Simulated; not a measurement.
# Heat capacity of Cu from its phonons

Copper (Cu) in the cubic space group Fm3̄m, with a = 3.629 Å. The phonons behind the curve were computed with PBE by linear response on a 4 × 4 × 4 mesh of wavevectors (a plane-wave cutoff of 420 eV and 24 × 24 × 24 k-points), at the computed lattice constants.

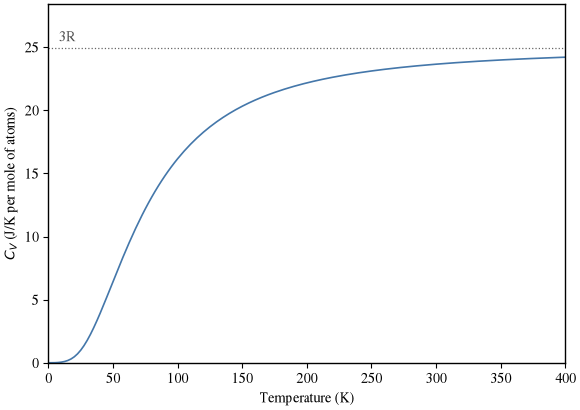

At 300 K the heat capacity is 23.6 J/K per mole of atoms, 95 % of the classical 3R = 24.9. It passes half of the classical value at 76 K. The highest phonon frequency is 242 cm⁻¹, which corresponds to 349 K: far below that temperature the stiffest modes are hardly excited. The calculation is harmonic and at constant volume, so a measured heat capacity at constant pressure lies somewhat higher at high temperature.

Cost of the run (DFPT phonons, PBE, Cu, 1 atom, k-mesh 24×24×24, cutoff 420 eV, q-mesh 4×4×4): 4.8 min of wall time on 4 threads of Arm Neoverse V2, shared host.
